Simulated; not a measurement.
**ErC₂: density, localisation and related maps**

```
CELL_PARAMETERS angstrom
3.62572 0.00000 0.00000
0.00000 3.62572 0.00000
0.00000 0.00000 6.14818
ATOMIC_POSITIONS crystal
Er 0.00000 0.00000 0.00000
Er 0.50000 0.50000 0.50000
C 0.00000 0.00000 0.39385
C 0.50000 0.50000 0.89385
C 0.00000 0.00000 0.60615
C 0.50000 0.50000 0.10615
```

Space group I4/mmm; a structure from a database of computed crystals, not necessarily the ambient phase; computed pressure about −2 GPa in this cell; the SCF solution may not be the lowest one; no Hubbard U on the f states and no spin–orbit coupling; the program warned that a lower state may break the symmetry and an open shell was started evenly filled; spin-polarised.

Theory: Kohn-Sham DFT of a periodic cell, PBEsol, built-in PAW.

Core electrons are frozen (PAW), and the valence fields are smoothed inside the atomic spheres.

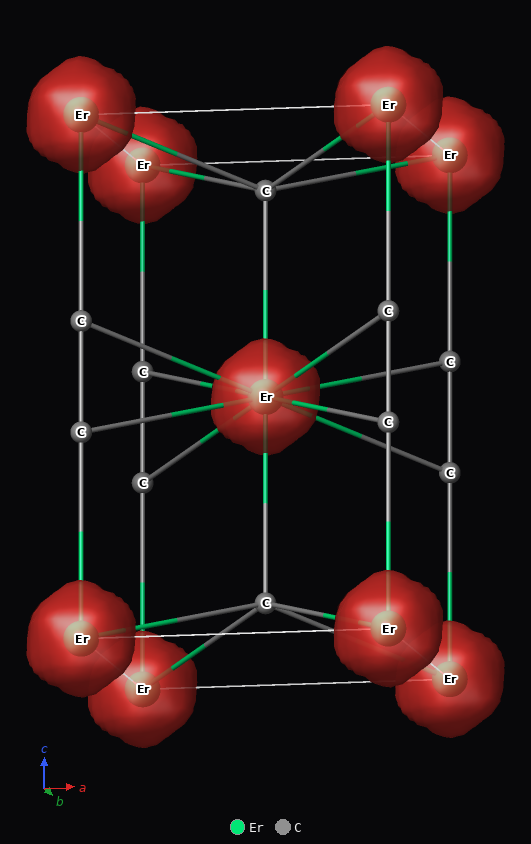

Figure 1. Isosurface of the magnetisation density (up minus down) at +0.6 e/Å³ (red), seen at an oblique angle. Sticks mark near contacts.

Describe the spin distribution.

Answer. The spin density sits on Er: +2.6 μB (×2) in one cell of 6 atoms: parallel moments, as they must be, since the calculation's own cell holds one magnetic site. The cell of the calculation (3 atoms) carries 2.5 μB of net spin moment.

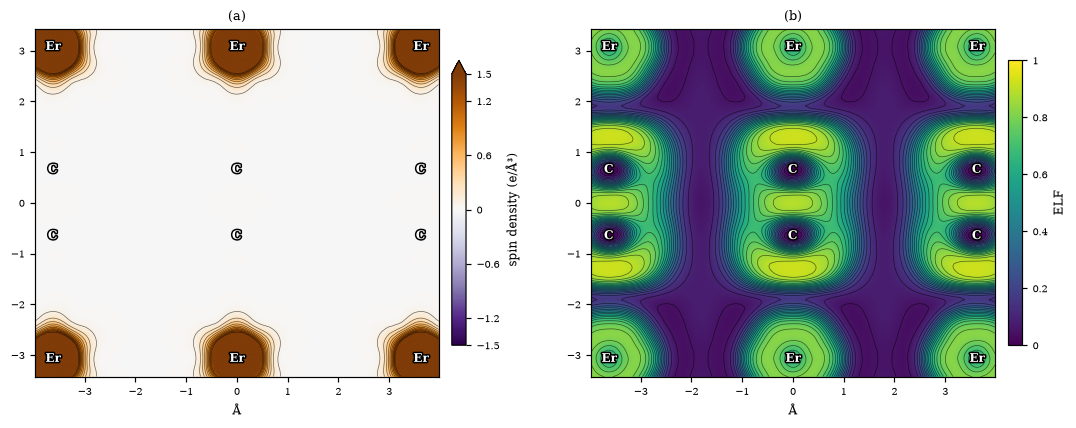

Figure 2. (a) magnetisation density (up minus down); (b) ELF on the (010) plane of the conventional cell.

What do the fields say about this system?

Answer.
- Atoms in the plane: Er and C.
- C–C (1.31 Å): the ELF peaks at about 0.90 between the atoms.
- Er–C (2.42 Å): the ELF peaks at about 0.95 in the valence shell of C, 0.6 Å from its nucleus, and drops to about 0.15 between the two atoms; no localised pair shows between them.
- The features right at Er lie inside the PAW spheres, where the map follows smoothed inner orbitals and isn't to be read closely.

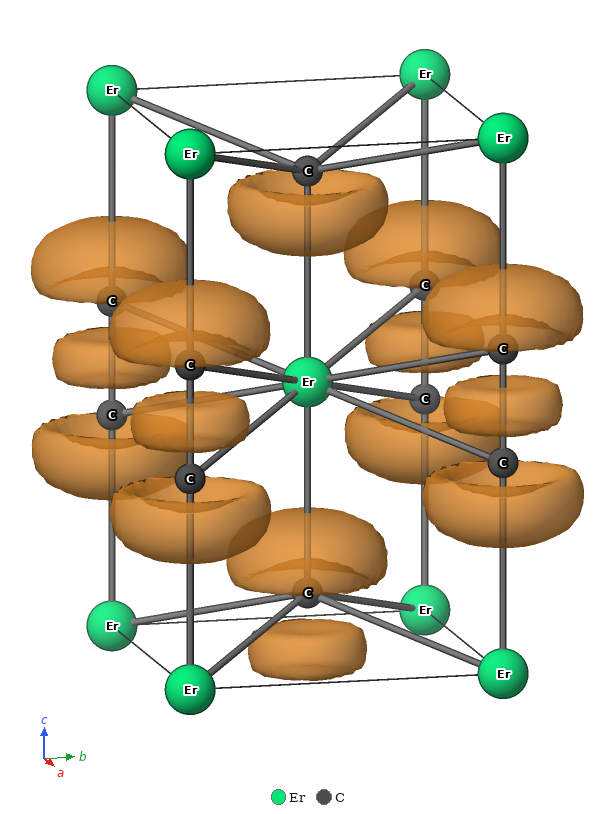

Figure 3. Isosurface of the ELF at 0.75 (orange), seen slightly off an axis. Only the valence region is drawn (cores and ρ < 0.01 e/Å³ removed). Sticks mark near contacts.

Where are the electrons localised?

Answer. At this value the surface marks out two regions between bonded C–C atoms and four lobes of the valence shell of C pointing towards Er, counted in one cell of 6 atoms. Regions shared between cells count once.

The PBEsol band structure behind this (3 atoms in its input) took 61 s of wall time on 2 threads of Intel Xeon 6975P-C (Granite Rapids), with a peak memory of 0.76 GiB. The command was `dft run input.yaml --threads 2 --pin off --max-ram 5632MiB --backend cpu --events-out ev --progress --plain --runs-dir out`. The host was shared, and the program was a development build.
